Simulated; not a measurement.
# BSi₂H (triplet): wB97M-V, HSE06, B2PLYP, RPA-PBE over vertical spin and charge gaps and displaced geometries, cc-pVDZ

Aim: run BSi₂H (triplet) with these functionals over vertical spin and charge gaps and displaced geometries, and hold them against the top wave-function level at the same points.

Computed with an electronic-structure code, Gaussian basis. Level: cc-pVDZ, all electrons in the functionals, frozen cores in the correlation of double hybrids and RPA.

The runs, in order: wB97M-V, HSE06, B2PLYP, RPA-PBE, at charge 0, triplet; charge 0, singlet; charge 0, quintet; charge 1, doublet; charge 1, quartet; displaced geometry v1; displaced geometry v2 (not every functional at every point).

27 further runs of the same task are left out: 13 that didn't finish, 14 set aside as unsound or not needed. Runs told in other sessions of the task aren't counted.

### Step 1. What is computed

The geometry is a PBE0/def2-TZVP stationary point (not a proven minimum).

4 atoms, charge 0, spin multiplicity 3.

Atoms are counted from 1 here; the program's logs count them from 0.

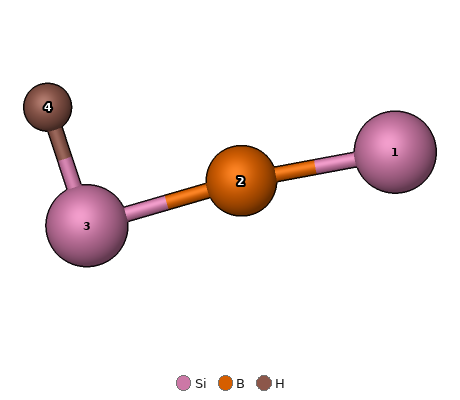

The geometry (silicon pink, boron orange, hydrogen brown); atoms are numbered from 1 in the order of the file.

No dispersion term is added; wB97M-V holds VV10 nonlocal correlation. HSE06 is the plane-wave form.

The geometry shown and the zero of energy belong to the point charge 0, triplet. The yardstick, UCCSD(T), and other wave-function levels (R restricted, U unrestricted, valence and pair active spaces) come from earlier runs.

### Step 2. wB97M-V, charge 0, triplet

in.yaml reads:

```yaml
crystal:
  periodic: [false, false, false]
  atoms:
    - {symbol: Si, position_ang: [0.000000, -0.017428, 1.960295]}
    - {symbol: B, position_ang: [0.000000, -0.059434, 0.052180]}
    - {symbol: Si, position_ang: [0.000000, 0.091418, -1.905934]}
    - {symbol: H, position_ang: [0.000000, -1.424182, -2.074406]}
basis:
  gaussian: {orbitals: cc-pVDZ}
magnetization: {spin_polarized: true, initial_magnetization: 2}
hamiltonian: {xc: {name: wB97M-V}}
output: {forces: true, orbitals: {seedname: orbitals}}
```

Run with:

```
$ dft run in.yaml --threads 1 --pin off --events-out ev --progress --plain --max-ram 2393MiB
```

What it wrote, shortened:

```text
Functional definition: wB97M-V
  name "wB97M-V"
  cite "Mardirossian & Head-Gordon, J. Chem. Phys. 144, 214110 (2016) doi:10.1063/1.4952647"
  cite "Becke, J. Chem. Phys. 107, 8554 (1997) doi:10.1063/1.475007"
  cite "Vydrov & Van Voorhis, J. Chem. Phys. 133, 244103 (2010) doi:10.1063/1.3521275"
  # Of w^i u^j: cxij and so on, Table III.
[...]
  gx(w, u) = 1 - cx + cx01*u + cx10*w
  gss(w, u) = css00 + css04*u^4 + css10*w + css20*w^2 + css43*w^4*u^3
  gos(w, u) = cos00 + cos10*w + (cos20 + cos21*u)*w^2 + (cos60 + cos61*u)*w^6
[...]
      + integral(e_c_pw_mod_opposite_spin*gos(b97_w_opposite, b97_u_opposite)) + vv10(b, c)
546 factors; integrals over basis functions are off by at most 1.2e-3 eV
192 factors; integrals over basis functions are off by at most 9.6e-6 eV
[...]
mean field -16440.99061096 eV, -604.1952608490 hartree, gradient 1.6e-5 eV, S^2 2.003517; 6 other end points of the search recorded, 0 dependent functions left out
[...]
reference -16440.99064543 eV, -604.1952621160 hartree; 18, 16 occupied and 37, 39 virtual orbitals, 546 factors
Total energy: -16440.99064543 eV, -604.1952621160 hartree
Atom 0 at     0.000000    -0.017428     1.960295 Å, force     0.000000    -0.005194    -0.018639 eV/Å
Atom 1 at     0.000000    -0.059434     0.052180 Å, force    -0.000000    -0.034758     0.312264 eV/Å
Atom 2 at     0.000000     0.091418    -1.905934 Å, force     0.000000     0.182492    -0.306195 eV/Å
Atom 3 at     0.000000    -1.424182    -2.074406 Å, force     0.000000    -0.142540     0.012570 eV/Å
Dipole moment:     0.000000    -0.033424     0.098548 e Å
```

Wall time 29 s (1 thread of Arm Neoverse V2, shared host).

From the report: ⟨S²⟩ of the determinant 2.004 (pure triplet: 2.00).

### Step 3. wB97M-V, charge 0, singlet

Edit in.yaml of step 2 so:

```diff
@@ -9,3 +9,3 @@
   gaussian: {orbitals: cc-pVDZ}
-magnetization: {spin_polarized: true, initial_magnetization: 2}
+magnetization: {spin_polarized: true, initial_magnetization: 0}
 hamiltonian: {xc: {name: wB97M-V}}
```

The command is unchanged.

What it wrote, shortened:

```text
Functional definition: wB97M-V
  name "wB97M-V"
  cite "Mardirossian & Head-Gordon, J. Chem. Phys. 144, 214110 (2016) doi:10.1063/1.4952647"
  cite "Becke, J. Chem. Phys. 107, 8554 (1997) doi:10.1063/1.475007"
  cite "Vydrov & Van Voorhis, J. Chem. Phys. 133, 244103 (2010) doi:10.1063/1.3521275"
  # Of w^i u^j: cxij and so on, Table III.
[...]
  gx(w, u) = 1 - cx + cx01*u + cx10*w
  gss(w, u) = css00 + css04*u^4 + css10*w + css20*w^2 + css43*w^4*u^3
  gos(w, u) = cos00 + cos10*w + (cos20 + cos21*u)*w^2 + (cos60 + cos61*u)*w^6
[...]
      + integral(e_c_pw_mod_opposite_spin*gos(b97_w_opposite, b97_u_opposite)) + vv10(b, c)
546 factors; integrals over basis functions are off by at most 1.2e-3 eV
192 factors; integrals over basis functions are off by at most 9.6e-6 eV
[...]
mean field -16440.91079293 eV, -604.1923275908 hartree, gradient 1.1e-6 eV, S^2 0.486347; 7 other end points of the search recorded, 0 dependent functions left out
[...]
reference -16440.91082780 eV, -604.1923288722 hartree; 17, 17 occupied and 38, 38 virtual orbitals, 546 factors
Total energy: -16440.91082780 eV, -604.1923288722 hartree
Atom 0 at     0.000000    -0.017428     1.960295 Å, force    -0.000000    -0.014557    -0.109400 eV/Å
Atom 1 at     0.000000    -0.059434     0.052180 Å, force     0.000000     0.047690    -0.638673 eV/Å
Atom 2 at     0.000000     0.091418    -1.905934 Å, force    -0.000000     0.081351     0.713852 eV/Å
Atom 3 at     0.000000    -1.424182    -2.074406 Å, force     0.000000    -0.114484     0.034221 eV/Å
Dipole moment:     0.000000    -0.020811     0.180905 e Å
```

Run time: 43 s. Hardware: 1 thread of Arm Neoverse V2, shared host.

From the report: ⟨S²⟩ of the determinant 0.486 (pure singlet: 0.00).

From charge 0, triplet: +7.7 kJ/mol.

### Step 4. wB97M-V, charge 0, quintet

Edit in.yaml of step 3 so:

```diff
@@ -9,3 +9,3 @@
   gaussian: {orbitals: cc-pVDZ}
-magnetization: {spin_polarized: true, initial_magnetization: 0}
+magnetization: {spin_polarized: true, initial_magnetization: 4}
 hamiltonian: {xc: {name: wB97M-V}}
```

The command is unchanged.

What it wrote, shortened:

```text
Functional definition: wB97M-V
  name "wB97M-V"
  cite "Mardirossian & Head-Gordon, J. Chem. Phys. 144, 214110 (2016) doi:10.1063/1.4952647"
  cite "Becke, J. Chem. Phys. 107, 8554 (1997) doi:10.1063/1.475007"
  cite "Vydrov & Van Voorhis, J. Chem. Phys. 133, 244103 (2010) doi:10.1063/1.3521275"
  # Of w^i u^j: cxij and so on, Table III.
[...]
  gx(w, u) = 1 - cx + cx01*u + cx10*w
  gss(w, u) = css00 + css04*u^4 + css10*w + css20*w^2 + css43*w^4*u^3
  gos(w, u) = cos00 + cos10*w + (cos20 + cos21*u)*w^2 + (cos60 + cos61*u)*w^6
[...]
      + integral(e_c_pw_mod_opposite_spin*gos(b97_w_opposite, b97_u_opposite)) + vv10(b, c)
546 factors; integrals over basis functions are off by at most 1.2e-3 eV
192 factors; integrals over basis functions are off by at most 9.6e-6 eV
[...]
mean field -16439.61845413 eV, -604.1448350156 hartree, gradient 3.5e-5 eV, S^2 6.004489; 2 other end points of the search recorded, 0 dependent functions left out
[...]
reference -16439.61848768 eV, -604.1448362485 hartree; 19, 15 occupied and 36, 40 virtual orbitals, 546 factors
Total energy: -16439.61848768 eV, -604.1448362485 hartree
Atom 0 at     0.000000    -0.017428     1.960295 Å, force    -0.000000    -0.116699     0.024606 eV/Å
Atom 1 at     0.000000    -0.059434     0.052180 Å, force     0.000000     0.762818     0.709567 eV/Å
Atom 2 at     0.000000     0.091418    -1.905934 Å, force     0.000000    -0.820636     0.006665 eV/Å
Atom 3 at     0.000000    -1.424182    -2.074406 Å, force     0.000000     0.174517    -0.740837 eV/Å
Dipole moment:     0.000000     0.075234    -0.223901 e Å
```

It took 15 s on 1 thread of Arm Neoverse V2, shared host.

From the report: ⟨S²⟩ of the determinant 6.004 (pure quintet: 6.00).

From charge 0, triplet: +132.4 kJ/mol.

### Step 5. wB97M-V, charge 1, doublet

Edit in.yaml of step 4 so:

```diff
@@ -9,4 +9,5 @@
   gaussian: {orbitals: cc-pVDZ}
-magnetization: {spin_polarized: true, initial_magnetization: 4}
+total_charge: 1
+magnetization: {spin_polarized: true, initial_magnetization: 1}
 hamiltonian: {xc: {name: wB97M-V}}
-output: {forces: true, orbitals: {seedname: orbitals}}
+output: {orbitals: {seedname: orbitals}}
```

Same command.

What it wrote, shortened:

```text
Functional definition: wB97M-V
  name "wB97M-V"
  cite "Mardirossian & Head-Gordon, J. Chem. Phys. 144, 214110 (2016) doi:10.1063/1.4952647"
  cite "Becke, J. Chem. Phys. 107, 8554 (1997) doi:10.1063/1.475007"
  cite "Vydrov & Van Voorhis, J. Chem. Phys. 133, 244103 (2010) doi:10.1063/1.3521275"
  # Of w^i u^j: cxij and so on, Table III.
[...]
  gx(w, u) = 1 - cx + cx01*u + cx10*w
  gss(w, u) = css00 + css04*u^4 + css10*w + css20*w^2 + css43*w^4*u^3
  gos(w, u) = cos00 + cos10*w + (cos20 + cos21*u)*w^2 + (cos60 + cos61*u)*w^6
[...]
      + integral(e_c_pw_mod_opposite_spin*gos(b97_w_opposite, b97_u_opposite)) + vv10(b, c)
546 factors; integrals over basis functions are off by at most 1.2e-3 eV
192 factors; integrals over basis functions are off by at most 9.6e-6 eV
[...]
mean field -16433.11967613 eV, -603.9060093291 hartree, gradient 5.1e-6 eV, S^2 0.868658; 5 other end points of the search recorded, 0 dependent functions left out
reference -16433.11971243 eV, -603.9060106631 hartree; 17, 16 occupied and 38, 39 virtual orbitals, 546 factors
Total energy: -16433.11971243 eV, -603.9060106631 hartree
```

Wall time 38 s (1 thread of Arm Neoverse V2, shared host).

From the report: ⟨S²⟩ of the determinant 0.869 (pure doublet: 0.75).

From charge 0, triplet: +759.4 kJ/mol.

### Step 6. wB97M-V, charge 1, quartet

Edit in.yaml of step 5 so:

```diff
@@ -10,3 +10,3 @@
 total_charge: 1
-magnetization: {spin_polarized: true, initial_magnetization: 1}
+magnetization: {spin_polarized: true, initial_magnetization: 3}
 hamiltonian: {xc: {name: wB97M-V}}
```

Launched as before.

What it wrote, shortened:

```text
Functional definition: wB97M-V
  name "wB97M-V"
  cite "Mardirossian & Head-Gordon, J. Chem. Phys. 144, 214110 (2016) doi:10.1063/1.4952647"
  cite "Becke, J. Chem. Phys. 107, 8554 (1997) doi:10.1063/1.475007"
  cite "Vydrov & Van Voorhis, J. Chem. Phys. 133, 244103 (2010) doi:10.1063/1.3521275"
  # Of w^i u^j: cxij and so on, Table III.
[...]
  gx(w, u) = 1 - cx + cx01*u + cx10*w
  gss(w, u) = css00 + css04*u^4 + css10*w + css20*w^2 + css43*w^4*u^3
  gos(w, u) = cos00 + cos10*w + (cos20 + cos21*u)*w^2 + (cos60 + cos61*u)*w^6
[...]
      + integral(e_c_pw_mod_opposite_spin*gos(b97_w_opposite, b97_u_opposite)) + vv10(b, c)
546 factors; integrals over basis functions are off by at most 1.2e-3 eV
192 factors; integrals over basis functions are off by at most 9.6e-6 eV
[...]
mean field -16432.70543365 eV, -603.8907861989 hartree, gradient 3.1e-5 eV, S^2 3.754367; 5 other end points of the search recorded, 0 dependent functions left out
reference -16432.70546951 eV, -603.8907875168 hartree; 18, 15 occupied and 37, 40 virtual orbitals, 546 factors
Total energy: -16432.70546951 eV, -603.8907875168 hartree
```

It took 14 s on 1 thread of Arm Neoverse V2, shared host.

From the report: ⟨S²⟩ of the determinant 3.754 (pure quartet: 3.75).

From charge 0, triplet: +799.4 kJ/mol.

### Step 7. wB97M-V, displaced geometry v1

in.yaml reads:

```yaml
crystal:
  periodic: [false, false, false]
  atoms:
    - {symbol: Si, position_ang: [-0.018512, -0.032402, 1.984634]}
    - {symbol: B, position_ang: [-0.019345, -0.090550, 0.065366]}
    - {symbol: Si, position_ang: [0.028619, 0.119612, -1.935362]}
    - {symbol: H, position_ang: [-0.074158, -1.458803, -2.074031]}
basis:
  gaussian: {orbitals: cc-pVDZ}
magnetization: {spin_polarized: true, initial_magnetization: 2}
hamiltonian: {xc: {name: wB97M-V}}
output: {orbitals: {seedname: orbitals}}
```

Launched as before.

What it wrote, shortened:

```text
Functional definition: wB97M-V
  name "wB97M-V"
  cite "Mardirossian & Head-Gordon, J. Chem. Phys. 144, 214110 (2016) doi:10.1063/1.4952647"
  cite "Becke, J. Chem. Phys. 107, 8554 (1997) doi:10.1063/1.475007"
  cite "Vydrov & Van Voorhis, J. Chem. Phys. 133, 244103 (2010) doi:10.1063/1.3521275"
  # Of w^i u^j: cxij and so on, Table III.
[...]
  gx(w, u) = 1 - cx + cx01*u + cx10*w
  gss(w, u) = css00 + css04*u^4 + css10*w + css20*w^2 + css43*w^4*u^3
  gos(w, u) = cos00 + cos10*w + (cos20 + cos21*u)*w^2 + (cos60 + cos61*u)*w^6
[...]
      + integral(e_c_pw_mod_opposite_spin*gos(b97_w_opposite, b97_u_opposite)) + vv10(b, c)
546 factors; integrals over basis functions are off by at most 1.2e-3 eV
192 factors; integrals over basis functions are off by at most 1.1e-5 eV
[...]
mean field -16440.96881813 eV, -604.1944599774 hartree, gradient 3.9e-5 eV, S^2 2.003815; 6 other end points of the search recorded, 0 dependent functions left out
reference -16440.96885280 eV, -604.1944612515 hartree; 18, 16 occupied and 37, 39 virtual orbitals, 546 factors
Total energy: -16440.96885280 eV, -604.1944612515 hartree
```

Run time: 18 s. Hardware: 1 thread of Arm Neoverse V2, shared host.

From the report: ⟨S²⟩ of the determinant 2.004 (pure triplet: 2.00).

From charge 0, triplet: +2.1 kJ/mol.

### Step 8. wB97M-V, displaced geometry v2

in.yaml reads:

```yaml
crystal:
  periodic: [false, false, false]
  atoms:
    - {symbol: Si, position_ang: [0.062749, -0.007649, 1.956721]}
    - {symbol: B, position_ang: [-0.102125, -0.041281, 0.060200]}
    - {symbol: Si, position_ang: [-0.025505, 0.077147, -1.906095]}
    - {symbol: H, position_ang: [0.057604, -1.493723, -2.056353]}
basis:
  gaussian: {orbitals: cc-pVDZ}
magnetization: {spin_polarized: true, initial_magnetization: 2}
hamiltonian: {xc: {name: wB97M-V}}
output: {orbitals: {seedname: orbitals}}
```

Launched as before.

What it wrote, shortened:

```text
Functional definition: wB97M-V
  name "wB97M-V"
  cite "Mardirossian & Head-Gordon, J. Chem. Phys. 144, 214110 (2016) doi:10.1063/1.4952647"
  cite "Becke, J. Chem. Phys. 107, 8554 (1997) doi:10.1063/1.475007"
  cite "Vydrov & Van Voorhis, J. Chem. Phys. 133, 244103 (2010) doi:10.1063/1.3521275"
  # Of w^i u^j: cxij and so on, Table III.
[...]
  gx(w, u) = 1 - cx + cx01*u + cx10*w
  gss(w, u) = css00 + css04*u^4 + css10*w + css20*w^2 + css43*w^4*u^3
  gos(w, u) = cos00 + cos10*w + (cos20 + cos21*u)*w^2 + (cos60 + cos61*u)*w^6
[...]
      + integral(e_c_pw_mod_opposite_spin*gos(b97_w_opposite, b97_u_opposite)) + vv10(b, c)
546 factors; integrals over basis functions are off by at most 1.1e-3 eV
192 factors; integrals over basis functions are off by at most 1.1e-5 eV
[...]
mean field -16440.97347731 eV, -604.1946311990 hartree, gradient 1.5e-5 eV, S^2 2.003692; 6 other end points of the search recorded, 0 dependent functions left out
reference -16440.97351186 eV, -604.1946324689 hartree; 18, 16 occupied and 37, 39 virtual orbitals, 546 factors
Total energy: -16440.97351186 eV, -604.1946324689 hartree
```

Run time: 12 s. Hardware: 1 thread of Arm Neoverse V2, shared host.

From the report: ⟨S²⟩ of the determinant 2.004 (pure triplet: 2.00).

From charge 0, triplet: +1.7 kJ/mol.

### Step 9. HSE06, charge 0, triplet

in.yaml reads:

```yaml
crystal:
  periodic: [false, false, false]
  atoms:
    - {symbol: Si, position_ang: [0.000000, -0.017428, 1.960295]}
    - {symbol: B, position_ang: [0.000000, -0.059434, 0.052180]}
    - {symbol: Si, position_ang: [0.000000, 0.091418, -1.905934]}
    - {symbol: H, position_ang: [0.000000, -1.424182, -2.074406]}
basis:
  gaussian: {orbitals: cc-pVDZ}
magnetization: {spin_polarized: true, initial_magnetization: 2}
hamiltonian: {xc: {name: HSE06}}
```

Same command.

What it wrote, shortened:

```text
Functional definition: HSE06
  name "HSE06"
  cite "Heyd, Scuseria & Ernzerhof, J. Chem. Phys. 118, 8207 (2003) doi:10.1063/1.1564060"
  cite "Krukau, Vydrov, Izmaylov & Scuseria, J. Chem. Phys. 125, 224106 (2006) doi:10.1063/1.2404663"
  cite "Heyd & Scuseria, J. Chem. Phys. 120, 7274 (2004) doi:10.1063/1.1668634"
  cite "Ernzerhof & Perdew, J. Chem. Phys. 109, 3313 (1998) doi:10.1063/1.476928"
  cite "Perdew, Burke & Ernzerhof, Phys. Rev. Lett. 77, 3865 (1996) doi:10.1103/PhysRevLett.77.3865"
  parent pbe
[...]
  # The whole range is PBE's own exchange, as in plane waves. The composition of these papers is wPBEh.
[...]
546 factors; integrals over basis functions are off by at most 1.2e-3 eV
66 factors; integrals over basis functions are off by at most 1.5e-6 eV
[...]
mean field -16434.34436518 eV, -603.9510158217 hartree, gradient 2.0e-6 eV, S^2 2.007696; 10 other end points of the search recorded, 0 dependent functions left out
reference -16434.34439789 eV, -603.9510170238 hartree; 18, 16 occupied and 37, 39 virtual orbitals, 546 factors
Total energy: -16434.34439789 eV, -603.9510170238 hartree
```

Run time: 11 s. Hardware: 1 thread of Arm Neoverse V2, shared host.

From the report: ⟨S²⟩ of the determinant 2.008 (pure triplet: 2.00).

### Step 10. HSE06, charge 1, quartet

Edit in.yaml of step 9 so:

```diff
@@ -9,3 +9,4 @@
   gaussian: {orbitals: cc-pVDZ}
-magnetization: {spin_polarized: true, initial_magnetization: 2}
+total_charge: 1
+magnetization: {spin_polarized: true, initial_magnetization: 3}
 hamiltonian: {xc: {name: HSE06}}
```

Launched as before.

What it wrote, shortened:

```text
Functional definition: HSE06
  name "HSE06"
  cite "Heyd, Scuseria & Ernzerhof, J. Chem. Phys. 118, 8207 (2003) doi:10.1063/1.1564060"
  cite "Krukau, Vydrov, Izmaylov & Scuseria, J. Chem. Phys. 125, 224106 (2006) doi:10.1063/1.2404663"
  cite "Heyd & Scuseria, J. Chem. Phys. 120, 7274 (2004) doi:10.1063/1.1668634"
  cite "Ernzerhof & Perdew, J. Chem. Phys. 109, 3313 (1998) doi:10.1063/1.476928"
  cite "Perdew, Burke & Ernzerhof, Phys. Rev. Lett. 77, 3865 (1996) doi:10.1103/PhysRevLett.77.3865"
  parent pbe
[...]
  # The whole range is PBE's own exchange, as in plane waves. The composition of these papers is wPBEh.
[...]
546 factors; integrals over basis functions are off by at most 1.2e-3 eV
66 factors; integrals over basis functions are off by at most 1.5e-6 eV
[...]
mean field -16426.14057940 eV, -603.6495322551 hartree, gradient 1.4e-5 eV, S^2 3.756145; 6 other end points of the search recorded, 0 dependent functions left out
reference -16426.14061184 eV, -603.6495334472 hartree; 18, 15 occupied and 37, 40 virtual orbitals, 546 factors
Total energy: -16426.14061184 eV, -603.6495334472 hartree
```

Wall time 4.2 s (1 thread of Arm Neoverse V2, shared host).

From the report: ⟨S²⟩ of the determinant 3.756 (pure quartet: 3.75).

From charge 0, triplet: +791.5 kJ/mol.

### Step 11. B2PLYP, charge 0, triplet

Edit in.yaml of step 10 so:

```diff
@@ -9,4 +9,4 @@
   gaussian: {orbitals: cc-pVDZ}
-total_charge: 1
-magnetization: {spin_polarized: true, initial_magnetization: 3}
-hamiltonian: {xc: {name: HSE06}}
+magnetization: {spin_polarized: true, initial_magnetization: 2}
+hamiltonian: {xc: {name: B2PLYP}}
+correlation: {electrons: outside_noble_gas}
```

Launched as before.

What it wrote, shortened:

```text
Functional definition: B2PLYP
  name "B2PLYP"
  cite "Grimme, J. Chem. Phys. 124, 034108 (2006) doi:10.1063/1.2148954"
  cite "Becke, Phys. Rev. A 38, 3098 (1988) doi:10.1103/PhysRevA.38.3098"
  cite "Lee, Yang & Parr, Phys. Rev. B 37, 785 (1988) doi:10.1103/PhysRevB.37.785"
[...]
546 factors; integrals over basis functions are off by at most 1.2e-3 eV
[...]
mean field -16432.65094292 eV, -603.8887837014 hartree, gradient 6.6e-9 eV, S^2 2.008524; 6 other end points of the search recorded, 0 dependent functions left out
11 core orbitals not correlated: weight in the atoms' cores, before any rotation towards them, 1.000 or more for the frozen orbitals, at most 0.000 for the correlated occupied ones
reference -16432.65108311 eV, -603.8887888533 hartree; 7, 5 occupied and 37, 39 virtual orbitals, 546 factors
second order -7.26324830 eV of doubles, -0.00000000 eV of singles
Total energy: -16434.61216015 eV, -603.9608571053 hartree
```

Run time: 9.5 s. Hardware: 1 thread of Arm Neoverse V2, shared host.

From the report: ⟨S²⟩ of the determinant 2.009 (pure triplet: 2.00).

### Step 12. B2PLYP, charge 0, singlet

Edit in.yaml of step 11 so:

```diff
@@ -9,3 +9,3 @@
   gaussian: {orbitals: cc-pVDZ}
-magnetization: {spin_polarized: true, initial_magnetization: 2}
+magnetization: {spin_polarized: true, initial_magnetization: 0}
 hamiltonian: {xc: {name: B2PLYP}}
```

The command is unchanged.

What it wrote, shortened:

```text
Functional definition: B2PLYP
  name "B2PLYP"
  cite "Grimme, J. Chem. Phys. 124, 034108 (2006) doi:10.1063/1.2148954"
  cite "Becke, Phys. Rev. A 38, 3098 (1988) doi:10.1103/PhysRevA.38.3098"
  cite "Lee, Yang & Parr, Phys. Rev. B 37, 785 (1988) doi:10.1103/PhysRevB.37.785"
[...]
546 factors; integrals over basis functions are off by at most 1.2e-3 eV
[...]
mean field -16432.59655368 eV, -603.8867849338 hartree, gradient 4.9e-6 eV, S^2 0.953078; 13 other end points of the search recorded, 0 dependent functions left out
11 core orbitals not correlated: weight in the atoms' cores, before any rotation towards them, 1.000 or more for the frozen orbitals, at most 0.000 for the correlated occupied ones
reference -16432.59669489 eV, -603.8867901232 hartree; 6, 6 occupied and 38, 38 virtual orbitals, 546 factors
second order -7.54578966 eV of doubles, -0.00000000 eV of singles
Total energy: -16434.63405810 eV, -603.9616618401 hartree
```

Wall time 19 s (1 thread of Arm Neoverse V2, shared host).

From the report: ⟨S²⟩ of the determinant 0.953 (pure singlet: 0.00). The determinant of B2PLYP (⟨S²⟩ 0.95) is far from a pure spin state, so its energy mixes those of several spin states; that is harmless only where they are near-degenerate.

From charge 0, triplet: -2.1 kJ/mol.

(Part 1 of 2 ends here.)
